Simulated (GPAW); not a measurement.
**Energy-loss spectra of Sb2Au at finite momentum**

What would EELS show for Sb2Au at finite q?

Calculated with GPAW 26.7.0; DFT, revPBE, plane-wave PAW (GPAW data sets), scalar-relativistic, RPA, finite momentum transfer.

## (1) Starting point

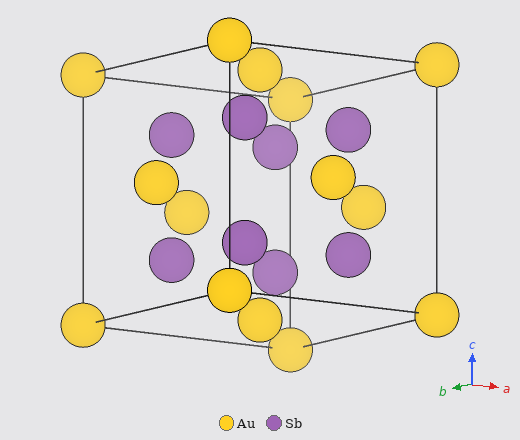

The cell as given, from a free direction (gold yellow, antimony purple). This picture shows the conventional cell, with its axes. Some periodic images of atoms are drawn too.

Structure file:

```cif
data_structure
_symmetry_space_group_name_H-M 'P 1'
_symmetry_Int_Tables_number 1
_cell_length_a 4.7065
_cell_length_b 4.7065
_cell_length_c 4.7065
_cell_angle_alpha 60.000
_cell_angle_beta 60.000
_cell_angle_gamma 60.000
_cell_volume 73.72
loop_
_atom_site_label
_atom_site_type_symbol
_atom_site_fract_x
_atom_site_fract_y
_atom_site_fract_z
_atom_site_occupancy
Au1 Au 0.00000 0.00000 0.00000 1
Sb2 Sb 0.75000 0.75000 0.75000 1
Sb3 Sb 0.25000 0.25000 0.25000 1
```

## (2) Ground state

The self-consistent density comes first; it also tells whether there is a gap, which decides the occupations and the need for a Drude term.

This step: DFT, revPBE, plane-wave PAW (GPAW data sets), scalar-relativistic, ground state (GPAW 26.7.0).

gs.py

```python
from ase import Atoms
from ase.dft.bandgap import bandgap
from gpaw import GPAW, PW, FermiDirac

atoms = Atoms(['Au', 'Sb', 'Sb'],
              cell=[[0.000000000000, 3.328000000000, 3.328000000000],
                    [3.328000000000, 0.000000000000, 3.328000000000],
                    [3.328000000000, 3.328000000000, 0.000000000000]],
              scaled_positions=[[0.000000000000, 0.000000000000, 0.000000000000],
                                [0.750000000000, 0.750000000000, 0.750000000000],
                                [0.250000000000, 0.250000000000, 0.250000000000]],
              pbc=[True, True, True])
atoms.calc = GPAW(mode=PW(400), xc='revPBE', kpts={'size': (6, 6, 6), 'gamma': True},
                  occupations=FermiDirac(0.05), maxiter=150, txt='gs.txt')
print('energy (eV)', atoms.get_potential_energy())
print('Fermi level (eV)', atoms.calc.get_fermi_level())
print('valence electrons', atoms.calc.get_number_of_electrons())
print('gap (eV)', bandgap(atoms.calc, output=None)[0])
print('direct gap (eV)', bandgap(atoms.calc, direct=True, output=None)[0])
atoms.calc.write('gs.gpw')
```

The run is started by

```sh
$ OMP_NUM_THREADS=1 python gs.py
```

Numbers of over 12 decimals in the logs are rounded to 6 here.

Log:

```text
__  _  _
 | _ |_)|_||  |
 |__||  | ||/\| - 26.7.0

Versions:
  Python: 3.12.14
  ASE:    3.29.0
  Numpy:  2.5.5
  Scipy:  1.18.1
  Libxc:  7.0.0

Input parameters:
  mode=PW(ecut=400.0),
  kpts=MonkhorstPack(size=(6, 6, 6), gamma=True),
  maxiter=150,
  occupations=Occupations(name='fermi-dirac', width=0.05, fixmagmom=False),
  xc=XC(name='revPBE')

Diagonalizing LCAO Hamiltonian
Converting LCAO to pw mode

[...]
| band index |      eig [eV] | occ [0-2] |
|          0 |       -20.981 |     2.000 |
|        ... |               |           |
|         12 |         2.073 |     2.000 |
|         13 |         2.073 |     2.000 |
[...]
|         25 |        11.356 |     0.000 |
|         26 |        11.356 |     0.000 |

No gap
No difference between direct/indirect transitions

--- standard output ---
energy (eV) -10.145277
Fermi level (eV) 8.843505
valence electrons 41.0
gap (eV) 0.0
direct gap (eV) 0.0
[key lines of the parts left out:]
Converged in 9 steps
Free energy:     -10.152226
dipole moment: (-23.017985, -23.017985, -23.017985)  # |e|*Ang
```

The job ended after 12 s (1 thread of Intel Xeon Platinum 8488C (Sapphire Rapids), shared host; peak memory 0.16 GiB).

Numbers from this step:

| Property | Result |
| --- | --- |
| energy | -10.15 eV |
| Fermi energy | 8.844 eV |
| electrons | 41 |

There are states at the Fermi level within the smearing, so the occupations stay smeared.

## (3) Bands for the response

The response needs many more empty bands than the density does.

This step: DFT, revPBE, plane-wave PAW (GPAW data sets), scalar-relativistic, bands at fixed density (GPAW 26.7.0).

nscf.py

```python
from ase.dft.bandgap import bandgap
from gpaw import GPAW, FermiDirac

calc = GPAW('gs.gpw').fixed_density(kpts={'size': (12, 12, 12), 'gamma': True}, nbands=63, convergence={'bands': 57},
                                    occupations=FermiDirac(0.05), txt='nscf.txt')
print('gap (eV)', bandgap(calc, output=None)[0])
print('direct gap (eV)', bandgap(calc, direct=True, output=None)[0])
print('top band over the Fermi level (eV)', min(calc.get_eigenvalues(kpt=k)[56] for k in range(len(calc.get_ibz_k_points()))) - calc.get_fermi_level())
calc.write('full.gpw', mode='all')
```

The run is started by

```sh
$ OMP_NUM_THREADS=1 python nscf.py
```

Log:

```text
Diagonalizing LCAO Hamiltonian
Converting LCAO to pw mode
convergence criteria:
- Maximum integral of absolute [eigenst]ate change: 4e-08 eV^2 / valence electron
maximum number of iterations: 150

SCF iterations
|iter     |      energy | eigst |  dens |
|iter:   1||             | +3.33 |       |
|iter:   2||             | +2.17 |       |
|iter:   3||             | +1.18 |       |
[...]
|iter:  13||             | -6.36 |       |
|iter:  14||             | -6.98 |       |
|iter:  15||             | -7.43c|       |
SCF steps: 15
  __  _  _
 | _ |_)|_||  |
 |__||  | ||/\| - 26.7.0

Versions:
  Python: 3.12.14
  ASE:    3.29.0
  Numpy:  2.5.5
  Scipy:  1.18.1
  Libxc:  7.0.0

Input parameters:
  mode=PW(ecut=400.0),
  convergence={'bands': 57},
  gpts=array([24, 24, 24]),
  kpts=MonkhorstPack(size=(12, 12, 12), gamma=True),
  maxiter=150,
  nbands=63,
  occupations=Occupations(name='fermi-dirac', width=0.05, fixmagmom=False),
  parallel={},
  xc=XC(name='revPBE')

--- standard output ---
gap (eV) 0.0
direct gap (eV) 0.0
top band over the Fermi level (eV) 26.833533
```

The job ended after 3 min (1 thread; peak memory 0.28 GiB).

## (4) Loss at finite momentum

The inverse dielectric function at finite momentum is what electrons and inelastic X-rays measure.

This step: DFT, revPBE, plane-wave PAW (GPAW data sets), scalar-relativistic, RPA, finite momentum transfer (GPAW 26.7.0).

eels.py

```python
import numpy as np
from gpaw.response.df import DielectricFunction

df = DielectricFunction('full.gpw', frequencies={'type': 'nonlinear', 'domega0': 0.03, 'omega2': 8},
                        ecut=30,
                        eta=0.1,
                        nbands=57,
                        txt='df.txt')
for i, q_c in enumerate([[0.0833333333, 0.0833333333, 0.0000000000], [0.2500000000, 0.2500000000, 0.0000000000], [0.5000000000, 0.5000000000, 0.0000000000]]):
    df.get_eels_spectrum(xc='RPA', q_c=np.array(q_c), filename=f'eels_{i}.csv')
```

The run is started by

```sh
$ OMP_NUM_THREADS=1 python eels.py
```

Log:

```text
Using integrator: PointIntegrator
NonLinearFrequencyDescriptor(from 0.000 to 60.499 eV, 489 points)
Nonperiodic BCs:  [False False False]
Using integrator: PointIntegrator
NonLinearFrequencyDescriptor(from 0.000 to 60.499 eV, 489 points)
Nonperiodic BCs:  [False False False]
Using integrator: PointIntegrator

Calculating chi0 body with:
    Ground state adapter containing:
    Number of spins: 1
    Number of kpoints: 1728
    Number of irreducible kpoints: 72
    Number of completely occupied states: 17
    Number of partially occupied states: 23

    Linear response parametrization:
    q_c: [0.0833333333, 0.0833333333, 0.0]
    Number of frequency points: 489
    Planewave cutoff: 30.0
    Number of bands: 57
    Number of planewaves: 27
    Broadening (eta): 0.1

Integrating chi0 body.

Symmetries of q_c:
    Direct symmetries (Uq -> q): 8
    Indirect symmetries (TUq -> q): 0
In total 8 allowed symmetries.

294 groups of equivalent kpoints. 82.986111% reduction.

Integral kind: spectral function
```

Wall time 3.1 min (1 thread); peak memory 0.27 GiB.

Numbers from this step:

| Item | Value |
| --- | --- |
| centre of weight of the strongest loss peak in the window | 17.84 eV |

The momentum lies along (0.00, 0.00, 1.00); shown as far as the bands summed reach, 27 eV; sum at mesh points, not converged in k. Loss function −Im 1/ε(q,E) against energy loss; read off at these points:

| energy loss (eV) | q = 0.16 Å⁻¹ | q = 0.47 Å⁻¹ | q = 0.94 Å⁻¹ |
| --- | --- | --- | --- |
| 0.0 | 0 | 0 | 0 |
| 1.0 | 0.0110 | 0.0163 | 0.00949 |
| 2.0 | 0.0287 | 0.0485 | 0.0645 |
| 3.0 | 0.0591 | 0.0569 | 0.0789 |
| 4.0 | 0.0642 | 0.0537 | 0.0918 |
| 5.0 | 0.0914 | 0.0720 | 0.0758 |
| 6.0 | 0.119 | 0.123 | 0.0878 |
| 7.0 | 0.167 | 0.165 | 0.119 |
| 8.0 | 0.212 | 0.153 | 0.141 |
| 9.0 | 0.244 | 0.191 | 0.229 |
| 10.0 | 0.389 | 0.285 | 0.322 |
| 11.0 | 0.708 | 0.400 | 0.260 |
| 12.0 | 0.934 | 0.628 | 0.312 |
| 13.0 | 0.990 | 0.832 | 0.320 |
| 14.0 | 1.17 | 0.801 | 0.442 |
| 15.0 | 1.29 | 1.13 | 0.507 |
| 16.0 | 1.66 | 1.45 | 0.615 |
| 17.0 | 1.82 | 1.63 | 0.789 |
| 18.0 | 2.24 | 2.08 | 0.998 |
| 18.2 | 2.30 | 2.07 | 1.08 |
| 18.7 | 2.11 | 2.16 | 1.43 |
| 19.0 | 1.89 | 2.07 | 1.37 |
| 20.0 | 1.46 | 1.75 | 1.76 |
| 20.7 | 1.22 | 1.45 | 2.05 |
| 21.0 | 1.12 | 1.38 | 1.93 |
| 22.0 | 0.965 | 1.15 | 1.53 |
| 23.0 | 0.828 | 0.911 | 1.30 |
| 24.0 | 0.645 | 0.726 | 0.950 |
| 25.0 | 0.546 | 0.591 | 0.795 |
| 26.0 | 0.466 | 0.509 | 0.754 |

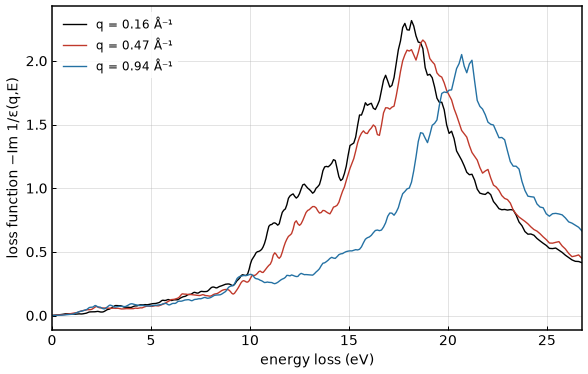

Loss function −Im 1/ε(q,E) against energy loss.

The loss function −Im 1/ε(q,E) (q = 0.16 Å⁻¹) has its highest peak at 18.2 eV.

## (5) Loss with ALDA

ALDA on top of RPA lets exchange and correlation respond too.

This step: DFT, revPBE, plane-wave PAW (GPAW data sets), scalar-relativistic, linear-response TDDFT with the ALDA kernel, finite momentum transfer (GPAW 26.7.0).

eels.py

```python
import numpy as np
from gpaw.response.df import DielectricFunction

df = DielectricFunction('full.gpw', frequencies={'type': 'nonlinear', 'domega0': 0.03, 'omega2': 8},
                        ecut=30,
                        eta=0.1,
                        nbands=57,
                        txt='df.txt')
for i, q_c in enumerate([[0.0000000000, 0.2500000000, 0.0000000000], [0.0000000000, 0.5000000000, 0.0000000000]]):
    df.get_eels_spectrum(xc='ALDA', q_c=np.array(q_c), filename=f'eels_{i}.csv')
```

The run is started by

```sh
$ OMP_NUM_THREADS=1 python eels.py
```

Log:

```text
Using integrator: PointIntegrator
NonLinearFrequencyDescriptor(from 0.000 to 60.499 eV, 489 points)
Nonperiodic BCs:  [False False False]
Using integrator: PointIntegrator
NonLinearFrequencyDescriptor(from 0.000 to 60.499 eV, 489 points)
Nonperiodic BCs:  [False False False]
Using integrator: PointIntegrator

Calculating chi0 body with:
    Ground state adapter containing:
    Number of spins: 1
    Number of kpoints: 1728
    Number of irreducible kpoints: 72
    Number of completely occupied states: 17
    Number of partially occupied states: 23

    Linear response parametrization:
    q_c: [0.0, 0.25, 0.0]
    Number of frequency points: 489
    Planewave cutoff: 30.0
    Number of bands: 57
    Number of planewaves: 27
    Broadening (eta): 0.1

Integrating chi0 body.

Symmetries of q_c:
    Direct symmetries (Uq -> q): 6
    Indirect symmetries (TUq -> q): 0
In total 6 allowed symmetries.

364 groups of equivalent kpoints. 78.935185% reduction.

Integral kind: spectral function
```

It took 2.6 min on 1 thread; peak memory 0.53 GiB.

This step gave:

- centre of weight of the strongest loss peak in the window: 18.04 eV

The momentum lies along (0.58, -0.58, 0.58); shown as far as the bands summed reach, 27 eV; sum at mesh points, not converged in k. The loss function −Im 1/ε(q,E) by energy loss; read off at these points:

| energy loss (eV) | q = 0.41 Å⁻¹ | q = 0.82 Å⁻¹ |
| --- | --- | --- |
| 0.0 | 0 | 0 |
| 2.0 | 0.0260 | 0.0350 |
| 4.0 | 0.0756 | 0.0919 |
| 6.0 | 0.175 | 0.181 |
| 8.0 | 0.200 | 0.229 |
| 10.0 | 0.374 | 0.353 |
| 12.0 | 0.670 | 0.414 |
| 14.0 | 0.915 | 0.632 |
| 16.0 | 1.57 | 1.12 |
| 18.0 | 2.18 | 1.54 |
| 18.9 | 1.89 | 1.66 |
| 20.0 | 1.54 | 1.42 |
| 22.0 | 1.02 | 1.11 |
| 24.0 | 0.729 | 0.920 |
| 26.0 | 0.585 | 0.765 |

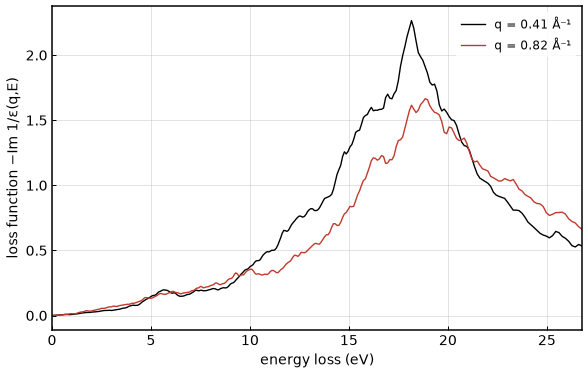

Loss function −Im 1/ε(q,E) against energy loss.

The loss function −Im 1/ε(q,E) (q = 0.41 Å⁻¹) has its highest peak at 18.2 eV.

## (6) Results

* centre of weight of the strongest loss peak in the window (loss at finite momentum, q = 0.16 per Å): 17.8 eV
* centre of weight of the strongest loss peak in the window (loss with ALDA, q = 0.41 per Å): 18.0 eV

At q = 0.16 Å⁻¹ the loss function has distinct maxima near 14.2 eV, 16.9 eV and 18.2 eV. Heights and fine structure depend on the k-mesh and the broadening typed. Spin-orbit coupling is left out although heavy atoms are present. The window ends at 27 eV, and stronger loss can lie above it. 

[Machine, clock and banner lines and Python warnings are left out of the logs.]

[Logs are printed without paths, hosts, clocks, repeated set-up lines and the standing remarks that a program may print on its own settings, such as how far it seeks lower states.]

[Hosts, paths, dates, database ids (printed as entryN), source tags and the programs' standing remarks are cut or masked in the printed files.]
